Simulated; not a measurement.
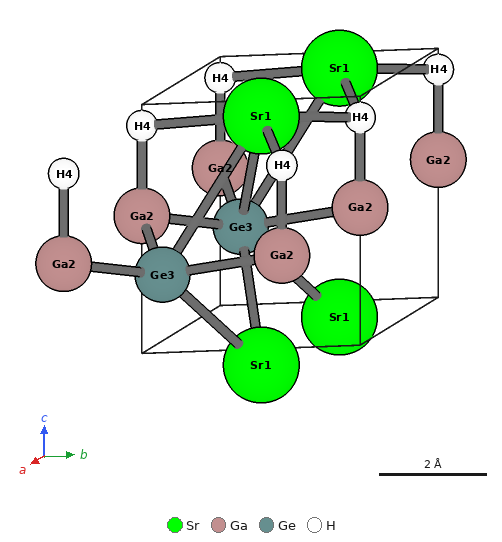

Fig. 1: The structure (ball-and-stick view of the cell of the calculation, repeated 2 × 1 × 1, seen slightly off an axis; atoms are numbered from 1 in the order of the input). An atom can appear more than once, as a periodic image.

## Phonon calculation of SrGaGeH

SrGaGeH (P3m1, 4 atoms in the cell), computed with DFT, PBEsol, PAW with the program's default frozen-core files, scalar-relativistic; harmonic phonons by finite displacements, no spin polarisation.

The structure derives from an entry of the Crystallography Open Database. It belongs to a series of runs on one base structure; here: volume scaled by 0.970, PAW files. Figures and captions count atoms from 1; the log counts them from 0 in places.

## What the program printed
```
Engine: dft, x86_64-unknown-linux-gnu
Pseudopotentials: kind: paw
Pseudopotential: Sr, paw, valence charge 10, recommended cutoff 420 eV (normal), Sr.paw
Pseudopotential: Ga, paw, valence charge 13, recommended cutoff 420 eV (normal), Ga.paw
Pseudopotential: Ge, paw, valence charge 14, recommended cutoff 420 eV (normal), Ge.paw
Pseudopotential: H, paw, valence charge 1, recommended cutoff 420 eV (normal), H.paw
Functional definition: PBEsol
  exchange = pbesol_x
  correlation = pbesol_c
Crystal: 4 atoms, lattice volume = 71.986 Å³
Basis set: ecut = 420 eV, 1403 PW (Γ), exchange–correlation on 60×60×72 points (8 copies of the dense FFT grid, shifted against one another)
Bands: 23, of which v1, the nominal top of the filled ones, is band 19 counted from 1 (18 counted from 0)
Symmetry: 6 space group operations
k-points: 50 of 384 (time reversal used)
Non-local potential: Sr, projectors of the file, l = 0: 3, l = 1: 2, l = 2: 2
Non-local potential: Ga, projectors of the file, l = 0: 2, l = 1: 2, l = 2: 3, l = 3: 1
Non-local potential: Ge, projectors of the file, l = 0: 2, l = 1: 2, l = 2: 3, l = 3: 1
Non-local potential: H, projectors of the file, l = 0: 2, l = 1: 1
PAW form: soft (Blöchl's): semilocal exchange-correlation on the pseudo side does not see the compensation charge
PAW frozen core: Sr, regenerated for the run's functional, and the local potential with it (the file was generated under x = pbe(κ = 0.804, μ = 0.2195149727645171), c = pbe(β = 0.06672455060314922))
PAW frozen core: Ga, regenerated for the run's functional, and the local potential with it (the file was generated under x = pbe(κ = 0.804, μ = 0.2195149727645171), c = pbe(β = 0.06672455060314922))
PAW frozen core: Ge, regenerated for the run's functional, and the local potential with it (the file was generated under x = pbe(κ = 0.804, μ = 0.2195149727645171), c = pbe(β = 0.06672455060314922))
PAW one-centre angular grid: Sr, 110 points (default); XC on 64 Gauss nodes
PAW one-centre angular grid: Ga, 590 points (default); XC on 64 Gauss nodes
PAW one-centre angular grid: Ge, 590 points (default); XC on 64 Gauss nodes
PAW one-centre angular grid: H, 110 points (default); XC on 64 Gauss nodes
Initial density: superposition of atomic densities (neutral atoms: chi_scale 0, normalization atom), corrected by the library's trained network
Initial wavefunctions: pseudopotential atomic-orbital guess
Functional: x = pbesol(κ = 0.804, μ = 0.12345679012345678), c = pbesol(β = 0.046)
SCF iter   1: F=—  HF=-11506.659697 eV  |F-HF|=—  |Δ(HF+E_count)|=         —  Δρ=4.70e-3  dr2=1.51e-2  ethr=1.77e-3  ⟨swp⟩=5.0  Hψ=4846  notcnv=0  defer=37
preconditioner: auto → Resta (q_TF=auto, 2.453 Å⁻¹)  ε∞=3.2  [insulator: Δε(μ)=0.330 eV  Ē_g=17.871 eV  n_scr=20 (ndim 8)  ℏωp=26.3 eV  f_vac=0.000  ε∞_Penn≈3.2]
SCF iter   2: F=—  HF=-11506.655444 eV  |F-HF|=—  |Δ(HF+E_count)|=   4.25e-3  Δρ=2.26e-3  dr2=3.92e-3  ethr=3.98e-5  ⟨swp⟩=2.4  Hψ=2362  notcnv=0  defer=96
SCF iter   3: F=—  HF=-11506.654465 eV  |F-HF|=—  |Δ(HF+E_count)|=   9.79e-4  Δρ=4.42e-4  dr2=1.39e-4  ethr=1.03e-5  ⟨swp⟩=2.6  Hψ=1536  notcnv=0  defer=97
SCF iter   4: F=—  HF=-11506.654432 eV  |F-HF|=—  |Δ(HF+E_count)|=   3.26e-5  Δρ=1.72e-4  dr2=2.57e-5  ethr=3.66e-7  ⟨swp⟩=2.0  Hψ=2050  notcnv=0  defer=84
SCF iter   5: F=—  HF=-11506.654432 eV  |F-HF|=—  |Δ(HF+E_count)|=   8.69e-8  Δρ=8.56e-5  dr2=4.98e-6  ethr=6.75e-8  ⟨swp⟩=2.0  Hψ=2050  notcnv=0  defer=16
SCF iter   6: F=—  HF=-11506.654431 eV  |F-HF|=—  |Δ(HF+E_count)|=   9.56e-7  Δρ=2.84e-5  dr2=6.77e-7  ethr=1.31e-8  ⟨swp⟩=2.0  Hψ=1650  notcnv=0  defer=9
SCF iter   7: F=—  HF=-11506.654429 eV  |F-HF|=—  |Δ(HF+E_count)|=   2.06e-6  Δρ=9.49e-6  dr2=5.97e-8  ethr=1.78e-9  ⟨swp⟩=2.0  Hψ=2039  notcnv=0  defer=4
SCF iter   8: F=—  HF=-11506.654429 eV  |F-HF|=—  |Δ(HF+E_count)|=   1.17e-8  Δρ=2.61e-6  dr2=5.23e-9  ethr=1.57e-10  ⟨swp⟩=2.1  Hψ=1651  notcnv=0  defer=4
SCF iter   9: F=—  HF=-11506.654429 eV  |F-HF|=—  |Δ(HF+E_count)|=   1.26e-9  Δρ=3.31e-7  dr2=7.87e-11  ethr=1.38e-11  ⟨swp⟩=2.0  Hψ=1740  notcnv=0  defer=4
SCF iter  10: F=-11506.654429 eV  HF=-11506.654429 eV  |F-HF|=0.00e0  |Δ(HF+E_count)|=  4.37e-11  Δρ=6.73e-8  dr2=2.66e-12  ethr=1.00e-12  ⟨swp⟩=7.3  Hψ=6113  notcnv=0
SCF 1 converged in 10 iterations: F = -11506.654429 eV  dr2 = 2.66e-12
  greatest PAW one-centre occupation: 0.998 electrons in one spin orbital (limit 2), on the Ge atom at site 2 (counted from 0), in its partial waves of l = 2
Symmetry: 2 space group operations
k-points: 114 of 384 (time reversal used)
Initial density: handed on by an earlier stage of this run
Initial wavefunctions: those handed on with the density
iter 1 solved again at ethr=4.03e-8 eV; its pass at ethr=3.10e-3 eV (dr2=1.53e-5 eV) is discarded
SCF iter   1: F=—  HF=-11506.654399 eV  |F-HF|=—  |Δ(HF+E_count)|=         —  Δρ=1.02e-4  dr2=4.06e-6  ethr=4.03e-8  ⟨swp⟩=2.0  Hψ=10957  notcnv=0  defer=117
preconditioner: auto → Resta (q_TF=auto, 2.453 Å⁻¹)  ε∞=3.1  [insulator: Δε(μ)=0.396 eV  Ē_g=17.918 eV  n_scr=20 (ndim 8)  ℏωp=26.3 eV  f_vac=0.000  ε∞_Penn≈3.1]
SCF iter   2: F=—  HF=-11506.654403 eV  |F-HF|=—  |Δ(HF+E_count)|=   4.27e-6  Δρ=5.53e-5  dr2=1.18e-6  ethr=1.07e-8  ⟨swp⟩=1.0  Hψ=2625  notcnv=0  defer=112
SCF iter   3: F=—  HF=-11506.654401 eV  |F-HF|=—  |Δ(HF+E_count)|=   1.98e-6  Δρ=4.91e-6  dr2=1.32e-8  ethr=3.09e-9  ⟨swp⟩=2.0  Hψ=3489  notcnv=0  defer=13
SCF iter   4: F=—  HF=-11506.654401 eV  |F-HF|=—  |Δ(HF+E_count)|=   3.09e-9  Δρ=2.70e-6  dr2=4.11e-9  ethr=3.46e-11  ⟨swp⟩=2.0  Hψ=3786  notcnv=0  defer=13
SCF iter   5: F=—  HF=-11506.654401 eV  |F-HF|=—  |Δ(HF+E_count)|=   2.69e-9  Δρ=1.14e-6  dr2=7.88e-10  ethr=1.08e-11  ⟨swp⟩=2.0  Hψ=3461  notcnv=0  defer=13
SCF iter   6: F=—  HF=-11506.654401 eV  |F-HF|=—  |Δ(HF+E_count)|=  5.07e-10  Δρ=2.85e-7  dr2=5.36e-11  ethr=2.07e-12  ⟨swp⟩=2.8  Hψ=5307  notcnv=0  defer=14
SCF iter   7: F=-11506.654401 eV  HF=-11506.654401 eV  |F-HF|=7.28e-12  |Δ(HF+E_count)|=  3.46e-11  Δρ=5.22e-8  dr2=1.98e-12  ethr=1.00e-12  ⟨swp⟩=6.3  Hψ=12998  notcnv=0
SCF 2 converged in 7 iterations: F = -11506.654401 eV  dr2 = 1.98e-12
iter 1 solved again at ethr=1.00e-12 eV; its pass at ethr=3.10e-3 eV (dr2=3.38e-10 eV) is discarded
SCF iter   1: F=—  HF=-11506.654399 eV  |F-HF|=—  |Δ(HF+E_count)|=         —  Δρ=1.25e-6  dr2=1.94e-10  ethr=1.00e-12  ⟨swp⟩=3.0  Hψ=13005  notcnv=0  defer=114
preconditioner: auto → Resta (q_TF=auto, 2.453 Å⁻¹)  ε∞=3.1  [insulator: Δε(μ)=0.392 eV  Ē_g=17.918 eV  n_scr=20 (ndim 8)  ℏωp=26.3 eV  f_vac=0.000  ε∞_Penn≈3.1]
SCF iter   2: F=—  HF=-11506.654402 eV  |F-HF|=—  |Δ(HF+E_count)|=   3.09e-6  Δρ=6.43e-7  dr2=5.53e-11  ethr=1.00e-12  ⟨swp⟩=2.0  Hψ=4788  notcnv=0  defer=114
SCF iter   3: F=-11506.654402 eV  HF=-11506.654402 eV  |F-HF|=3.64e-12  |Δ(HF+E_count)|=  1.09e-11  Δρ=8.79e-8  dr2=3.02e-12  ethr=1.00e-12  ⟨swp⟩=5.0  Hψ=12804  notcnv=0
SCF 3 converged in 3 iterations: F = -11506.654402 eV  dr2 = 3.02e-12
iter 1 solved again at ethr=1.76e-8 eV; its pass at ethr=3.10e-3 eV (dr2=6.70e-6 eV) is discarded
SCF iter   1: F=—  HF=-11506.654422 eV  |F-HF|=—  |Δ(HF+E_count)|=         —  Δρ=1.17e-4  dr2=8.15e-6  ethr=1.76e-8  ⟨swp⟩=2.0  Hψ=10229  notcnv=0  defer=114
preconditioner: auto → Resta (q_TF=auto, 2.453 Å⁻¹)  ε∞=3.1  [insulator: Δε(μ)=0.397 eV  Ē_g=17.917 eV  n_scr=20 (ndim 8)  ℏωp=26.3 eV  f_vac=0.000  ε∞_Penn≈3.1]
SCF iter   2: F=—  HF=-11506.654418 eV  |F-HF|=—  |Δ(HF+E_count)|=   4.12e-6  Δρ=6.35e-5  dr2=2.43e-6  ethr=1.76e-8  ⟨swp⟩=1.8  Hψ=2726  notcnv=0  defer=111
SCF iter   3: F=—  HF=-11506.654419 eV  |F-HF|=—  |Δ(HF+E_count)|=   1.10e-6  Δρ=4.44e-6  dr2=9.62e-9  ethr=6.41e-9  ⟨swp⟩=2.0  Hψ=3072  notcnv=0  defer=22
SCF iter   4: F=—  HF=-11506.654419 eV  |F-HF|=—  |Δ(HF+E_count)|=   3.80e-9  Δρ=2.45e-6  dr2=3.01e-9  ethr=2.53e-11  ⟨swp⟩=2.0  Hψ=4788  notcnv=0  defer=22
SCF iter   5: F=—  HF=-11506.654419 eV  |F-HF|=—  |Δ(HF+E_count)|=   2.58e-9  Δρ=6.59e-7  dr2=2.26e-10  ethr=7.91e-12  ⟨swp⟩=2.0  Hψ=4674  notcnv=0  defer=22
SCF iter   6: F=—  HF=-11506.654419 eV  |F-HF|=—  |Δ(HF+E_count)|=  5.09e-11  Δρ=2.49e-7  dr2=3.37e-11  ethr=1.00e-12  ⟨swp⟩=2.0  Hψ=4591  notcnv=0  defer=22
SCF iter   7: F=-11506.654419 eV  HF=-11506.654419 eV  |F-HF|=1.82e-12  |Δ(HF+E_count)|=  3.09e-11  Δρ=7.31e-8  dr2=2.58e-12  ethr=1.00e-12  ⟨swp⟩=6.0  Hψ=13127  notcnv=0
SCF 4 converged in 7 iterations: F = -11506.654419 eV  dr2 = 2.58e-12
iter 1 solved again at ethr=1.00e-12 eV; its pass at ethr=3.10e-3 eV (dr2=2.29e-10 eV) is discarded
SCF iter   1: F=—  HF=-11506.654416 eV  |F-HF|=—  |Δ(HF+E_count)|=         —  Δρ=1.12e-6  dr2=2.64e-10  ethr=1.00e-12  ⟨swp⟩=2.8  Hψ=12100  notcnv=0  defer=114
preconditioner: auto → Resta (q_TF=auto, 2.453 Å⁻¹)  ε∞=3.1  [insulator: Δε(μ)=0.395 eV  Ē_g=17.918 eV  n_scr=20 (ndim 8)  ℏωp=26.3 eV  f_vac=0.000  ε∞_Penn≈3.1]
SCF iter   2: F=—  HF=-11506.654419 eV  |F-HF|=—  |Δ(HF+E_count)|=   3.12e-6  Δρ=5.76e-7  dr2=7.26e-11  ethr=1.00e-12  ⟨swp⟩=2.0  Hψ=4788  notcnv=0  defer=114
SCF iter   3: F=—  HF=-11506.654419 eV  |F-HF|=—  |Δ(HF+E_count)|=  3.09e-11  Δρ=1.06e-7  dr2=3.69e-12  ethr=1.00e-12  ⟨swp⟩=5.9  Hψ=13792  notcnv=0
SCF iter   4: F=-11506.654419 eV  HF=-11506.654419 eV  |F-HF|=3.64e-12  |Δ(HF+E_count)|=  3.64e-12  Δρ=3.62e-8  dr2=8.87e-13  ethr=1.00e-12  ⟨swp⟩=5.0  Hψ=11628  notcnv=0
SCF 5 converged in 4 iterations: F = -11506.654419 eV  dr2 = 8.87e-13
iter 1 solved again at ethr=3.34e-8 eV; its pass at ethr=3.10e-3 eV (dr2=1.27e-5 eV) is discarded
SCF iter   1: F=—  HF=-11506.654420 eV  |F-HF|=—  |Δ(HF+E_count)|=         —  Δρ=9.16e-5  dr2=1.35e-5  ethr=3.34e-8  ⟨swp⟩=3.0  Hψ=13703  notcnv=0  defer=226
preconditioner: auto → Resta (q_TF=auto, 2.453 Å⁻¹)  ε∞=3.1  [insulator: Δε(μ)=0.391 eV  Ē_g=17.918 eV  n_scr=20 (ndim 8)  ℏωp=26.3 eV  f_vac=0.000  ε∞_Penn≈3.1]
SCF iter   2: F=—  HF=-11506.654419 eV  |F-HF|=—  |Δ(HF+E_count)|=   1.12e-6  Δρ=4.45e-5  dr2=2.41e-6  ethr=3.34e-8  ⟨swp⟩=2.0  Hψ=3596  notcnv=0  defer=199
SCF iter   3: F=—  HF=-11506.654417 eV  |F-HF|=—  |Δ(HF+E_count)|=   1.91e-6  Δρ=1.01e-5  dr2=6.62e-8  ethr=6.34e-9  ⟨swp⟩=2.0  Hψ=4104  notcnv=0  defer=49
SCF iter   4: F=—  HF=-11506.654417 eV  |F-HF|=—  |Δ(HF+E_count)|=   1.04e-8  Δρ=4.76e-6  dr2=1.31e-8  ethr=1.74e-10  ⟨swp⟩=2.0  Hψ=4674  notcnv=0  defer=49
SCF iter   5: F=—  HF=-11506.654417 eV  |F-HF|=—  |Δ(HF+E_count)|=   1.13e-8  Δρ=1.31e-6  dr2=6.66e-10  ethr=3.45e-11  ⟨swp⟩=2.0  Hψ=4674  notcnv=0  defer=49
SCF iter   6: F=—  HF=-11506.654417 eV  |F-HF|=—  |Δ(HF+E_count)|=  3.49e-10  Δρ=4.65e-7  dr2=9.91e-11  ethr=1.75e-12  ⟨swp⟩=2.0  Hψ=4674  notcnv=0  defer=49
SCF iter   7: F=—  HF=-11506.654417 eV  |F-HF|=—  |Δ(HF+E_count)|=  8.00e-11  Δρ=1.20e-7  dr2=8.62e-12  ethr=1.00e-12  ⟨swp⟩=2.0  Hψ=4104  notcnv=0  defer=49
SCF iter   8: F=-11506.654417 eV  HF=-11506.654417 eV  |F-HF|=3.64e-12  |Δ(HF+E_count)|=  5.46e-12  Δρ=2.44e-8  dr2=2.90e-13  ethr=1.00e-12  ⟨swp⟩=6.0  Hψ=11898  notcnv=0
SCF 6 converged in 8 iterations: F = -11506.654417 eV  dr2 = 2.90e-13
iter 1 solved again at ethr=3.11e-12 eV; its pass at ethr=3.10e-3 eV (dr2=1.18e-9 eV) is discarded
SCF iter   1: F=—  HF=-11506.654414 eV  |F-HF|=—  |Δ(HF+E_count)|=         —  Δρ=6.51e-7  dr2=1.75e-10  ethr=3.11e-12  ⟨swp⟩=3.7  Hψ=14225  notcnv=0  defer=114
preconditioner: auto → Resta (q_TF=auto, 2.453 Å⁻¹)  ε∞=3.1  [insulator: Δε(μ)=0.397 eV  Ē_g=17.918 eV  n_scr=20 (ndim 8)  ℏωp=26.3 eV  f_vac=0.000  ε∞_Penn≈3.1]
SCF iter   2: F=—  HF=-11506.654417 eV  |F-HF|=—  |Δ(HF+E_count)|=   3.10e-6  Δρ=3.33e-7  dr2=4.41e-11  ethr=1.00e-12  ⟨swp⟩=2.0  Hψ=4788  notcnv=0  defer=114
SCF iter   3: F=-11506.654417 eV  HF=-11506.654417 eV  |F-HF|=5.46e-12  |Δ(HF+E_count)|=  1.82e-12  Δρ=7.06e-8  dr2=2.48e-12  ethr=1.00e-12  ⟨swp⟩=6.0  Hψ=13934  notcnv=0
SCF 7 converged in 3 iterations: F = -11506.654417 eV  dr2 = 2.48e-12
iter 1 solved again at ethr=4.21e-8 eV; its pass at ethr=3.10e-3 eV (dr2=1.60e-5 eV) is discarded
SCF iter   1: F=—  HF=-11506.654408 eV  |F-HF|=—  |Δ(HF+E_count)|=         —  Δρ=1.20e-4  dr2=7.25e-6  ethr=4.21e-8  ⟨swp⟩=2.0  Hψ=11857  notcnv=0  defer=115
preconditioner: auto → Resta (q_TF=auto, 2.453 Å⁻¹)  ε∞=3.1  [insulator: Δε(μ)=0.396 eV  Ē_g=17.919 eV  n_scr=20 (ndim 8)  ℏωp=26.3 eV  f_vac=0.000  ε∞_Penn≈3.1]
SCF iter   2: F=—  HF=-11506.654406 eV  |F-HF|=—  |Δ(HF+E_count)|=   1.53e-6  Δρ=6.20e-5  dr2=2.01e-6  ethr=1.91e-8  ⟨swp⟩=1.0  Hψ=2622  notcnv=0  defer=113
SCF iter   3: F=—  HF=-11506.654405 eV  |F-HF|=—  |Δ(HF+E_count)|=   1.13e-6  Δρ=6.50e-6  dr2=2.80e-8  ethr=5.30e-9  ⟨swp⟩=2.1  Hψ=4354  notcnv=0  defer=20
SCF iter   4: F=—  HF=-11506.654405 eV  |F-HF|=—  |Δ(HF+E_count)|=   5.27e-9  Δρ=3.21e-6  dr2=5.80e-9  ethr=7.36e-11  ⟨swp⟩=2.0  Hψ=4674  notcnv=0  defer=20
SCF iter   5: F=—  HF=-11506.654405 eV  |F-HF|=—  |Δ(HF+E_count)|=   5.88e-9  Δρ=8.75e-7  dr2=3.99e-10  ethr=1.53e-11  ⟨swp⟩=2.0  Hψ=4674  notcnv=0  defer=20
SCF iter   6: F=—  HF=-11506.654405 eV  |F-HF|=—  |Δ(HF+E_count)|=  1.04e-10  Δρ=2.86e-7  dr2=4.16e-11  ethr=1.05e-12  ⟨swp⟩=2.0  Hψ=3761  notcnv=0  defer=20
SCF iter   7: F=-11506.654405 eV  HF=-11506.654405 eV  |F-HF|=1.82e-12  |Δ(HF+E_count)|=  1.27e-11  Δρ=9.87e-8  dr2=4.25e-12  ethr=1.00e-12  ⟨swp⟩=6.0  Hψ=12958  notcnv=0
SCF 8 converged in 7 iterations: F = -11506.654405 eV  dr2 = 4.25e-12
iter 1 solved again at ethr=1.24e-12 eV; its pass at ethr=3.10e-3 eV (dr2=4.70e-10 eV) is discarded
SCF iter   1: F=—  HF=-11506.654401 eV  |F-HF|=—  |Δ(HF+E_count)|=         —  Δρ=1.16e-6  dr2=2.85e-10  ethr=1.24e-12  ⟨swp⟩=3.1  Hψ=13926  notcnv=0  defer=114
preconditioner: auto → Resta (q_TF=auto, 2.453 Å⁻¹)  ε∞=3.1  [insulator: Δε(μ)=0.396 eV  Ē_g=17.917 eV  n_scr=20 (ndim 8)  ℏωp=26.3 eV  f_vac=0.000  ε∞_Penn≈3.1]
SCF iter   2: F=—  HF=-11506.654404 eV  |F-HF|=—  |Δ(HF+E_count)|=   3.29e-6  Δρ=6.11e-7  dr2=7.58e-11  ethr=1.00e-12  ⟨swp⟩=2.0  Hψ=4788  notcnv=0  defer=114
SCF iter   3: F=-11506.654404 eV  HF=-11506.654404 eV  |F-HF|=0.00e0  |Δ(HF+E_count)|=  7.28e-12  Δρ=1.02e-7  dr2=4.96e-12  ethr=1.00e-12  ⟨swp⟩=5.2  Hψ=13666  notcnv=0
SCF 9 converged in 3 iterations: F = -11506.654404 eV  dr2 = 4.96e-12
SCF converged after 10 iterations
Free energy (F): -11506.654429 eV
Harris-Foulkes:  -11506.654429 eV  (|F-HF|=0.00e0)
Internal energy: -11506.654429 eV  (E = F + TS)
E sigma→0 (E₀):  -11506.654429 eV
Fermi energy:    9.405757 eV
--- Per-component energies (eV) ---
  E_band       = -252.005431
  E_kinetic    = 489.356343
  E_local      = -5190.748716  (includes V_loc(G=0)·N_el)
  E_nonlocal   = 1049.111712
  E_hartree    = 2231.964565
  E_xc         = -326.358448
  E_vxc        = -299.040754  (∫ρ·V_xc dr)
  E_paw        = -6572.201593  (= ΣΔE_a)
  E_vpaw       = -764.612090  (= ΣTr[D̂ρ^β])
  E_aug_tail   = -0.001026  (compensation charges beyond the density's cutoff)
  E_ewald      = -3189.692528
  E_core_change = 1.915261  (= ΣΔE_core)
  E_smearing   = -0.000000  (= −TS)
  E_closure    = -0.000000  (closes the sum)
  Σ components = -11506.654429   (vs F -11506.654429, Δ=0.00e0)
--- Forces (eV/Å), atoms counted from 1 ---
  atom   1  Sr    -0.00000000    -0.00000000    -0.00012433
  atom   2  Ga    -0.00000000     0.00000000    -0.00030382
  atom   3  Ge     0.00000000    -0.00000000     0.00039036
  atom   4  H      0.00000000    -0.00000000     0.00003740
  max |Σ_I F_I| component: 3.86e-7 eV/Å
--- Band table (eV; the first three rows and the last of 50) ---
  k-point 0: bands = ["-25.6976", "-14.6344", "-14.6344", "-14.5707", "-14.5707", "-14.5591", "-7.8870", "-7.6759", "-7.6759", "-5.6885", "-5.6195", "-5.6195", "-5.5757", "-5.5757", "-1.4872", "4.5476", "7.5069", "8.6007", "8.6007", "10.1203", "12.7844", "12.7844", "13.6671"]
  k-point 1: bands = ["-25.6973", "-14.6344", "-14.6344", "-14.5708", "-14.5708", "-14.5590", "-7.9145", "-7.6747", "-7.6747", "-5.6862", "-5.6205", "-5.6205", "-5.5751", "-5.5751", "-1.3348", "4.0294", "7.9654", "8.7179", "8.7179", "10.2723", "12.0974", "12.0974", "13.3703"]
  k-point 2: bands = ["-25.6965", "-14.6343", "-14.6343", "-14.5710", "-14.5710", "-14.5587", "-7.9680", "-7.6725", "-7.6725", "-5.6814", "-5.6222", "-5.6222", "-5.5741", "-5.5741", "-0.9850", "3.1690", "8.7885", "9.0075", "9.0075", "10.3747", "11.3777", "11.3777", "12.5519"]
  k-point 49: bands = ["-25.6768", "-14.6344", "-14.6322", "-14.5726", "-14.5711", "-14.5553", "-7.9228", "-7.8835", "-7.8283", "-5.6488", "-5.6373", "-5.6026", "-5.5723", "-5.5672", "1.0067", "2.1885", "4.9905", "6.1732", "7.8238", "11.9843", "12.9805", "14.0152", "14.2249"]
--- Phonons: 8 displaced members + reference (amplitude 0.0025 Å, Σ member SCF iterations 42) ---
  symmetry images taken by strict's conditions (phonons.symmetry_images: auto; settled by no image being taken that strict refuses)
  ASR residual: 2.134e-4 → 0.000e0 eV/Å²; symmetrization residual: 1.266e-4 eV/Å²
  largest component of a force at the reference: 3.9e-4 eV/Å
  ASR residual per site (eV/Å²): 2.13e-4 7.60e-5 9.92e-5 1.11e-4
  Γ frequencies (cm⁻¹): 0.00 0.00 0.00 125.62 125.62 134.89 153.34 260.16 260.16 859.91 859.91 1147.93
  density of states and harmonic sums: on the 17×17×13 q-mesh, interpolated from the force constants of a 1×1×1 supercell (no non-analytic term)
  largest difference from the sums on the solved wave vectors: F 5.34e-1 eV, S 7.92e-4 and C_V 2.58e-4 eV/K
  zero-point energy: 0.258437 eV/cell   skipped modes (ω ≤ 0): 3   left out of the sums: 6.65e-5 of the cell's modes: C_V's classical limit lies that fraction below 3 k_B per atom; for a crystal, a wire or a layer, F and S can be off by more, and a phonons.interpolated_qmesh denser along its periods is the remedy for the sampling
```

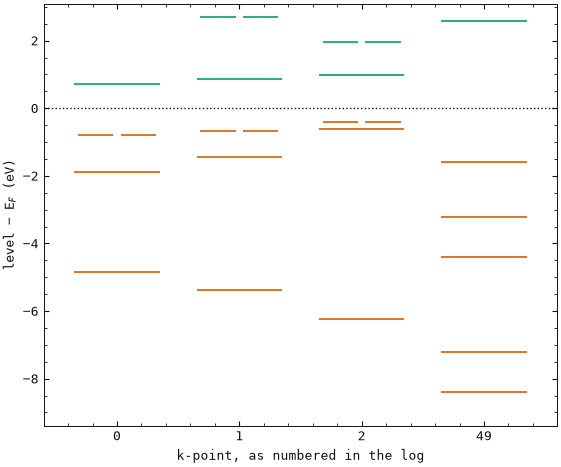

Fig. 2: Kohn–Sham levels near the Fermi level (dotted) at the few k-points that the log prints; levels within 0.02 eV of each other stand side by side. Among these points the highest filled and lowest empty levels are 1.11 eV apart; the gap on the full mesh, 0.40 eV, has an edge at a point that isn't printed.

This output came from the following input.

## The input
```yaml
crystal:
  lattice:
    - [4.15622834359, 0.0, 0.0]
    - [-2.0781141718, 3.59939932948, 0.0]
    - [0.0, 0.0, 4.81194492946]
  atoms:
    - { symbol: Sr, position: [0.333333333333, 0.666666666667, -0.004132245246] }
    - { symbol: Ga, position: [0.0, 0.0, 0.553365821674] }
    - { symbol: Ge, position: [0.666666666667, 0.333333333333, 0.434169531779] }
    - { symbol: H, position: [0.0, 0.0, 0.915196891792] }
kpoints:
  mp_grid: { grid: [8, 8, 6] }
scf:
  occupations: { method: fixed }
hamiltonian:
  xc: pbesol
  pseudopotentials: { kind: paw }
phonons:
  supercell: [1, 1, 1]
```

Launched with:
```bash
dft run input.yaml --threads 1 --pin off --max-ram 3072MiB --backend cpu --events-out ev --progress --plain --runs-dir out
```

## Summary

| quantity | value |
| --- | --- |
| outcome | converged |
| space group (tolerance 0.01 Å) | P3m1 (156) |
| electrons treated | 38 |
| free energy | −11506.6544 eV |
| Fermi energy | 9.406 eV |
| gap on the k-point mesh | 0.40 eV |
| largest force (length of the vector) | under 0.001 eV/Å |
| hardware | 1 thread of Intel Xeon (Sapphire Rapids), 64 GiB of memory available, shared host |
| wall time | 2 min |
| peak memory | 0.57 GiB |
